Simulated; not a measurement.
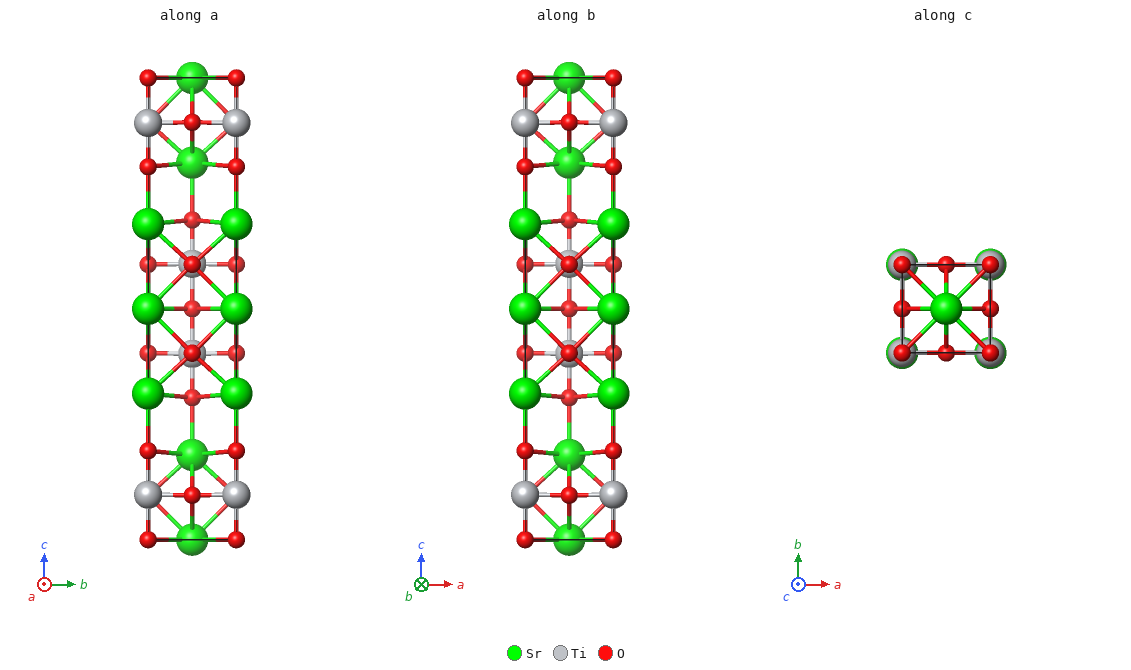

Crystal structure, ball-and-stick style, seen along the a axis, along the b axis and along the c axis. The frame is the conventional unit cell; atoms at its boundary are shown with their periodic copies.

The composition is Sr3Ti2O7.

How many neighbours does Ti have, and of what kind?

Six O in an octahedral arrangement.

What is the topology of the bonding, in broad terms?

With all bonds counted the structure is a three-dimensional framework. Leaving out the bonds to Sr, what remains is Ti2O7 layers parallel to (001).

The model was built from a structure as deposited in the Crystallography Open Database. The cell was then strained or its atoms displaced on purpose. The atoms were relaxed in a fixed cell with the program, DFT, PBE, plane-wave PAW, scalar-relativistic, frozen cores.

At this level of theory the cell isn't at rest (stretched, at -5 GPa), so its distances can differ from those at equilibrium, the more so the softer the solid.

Time and hardware: the run behind this (12 atoms in its input) needed 88 s (wall time) on 4 threads of Intel Xeon Platinum 8259CL (Skylake/Cascade Lake), with a peak memory of 1.4 GiB. The host was shared, so the time is rough. The program was a development build.
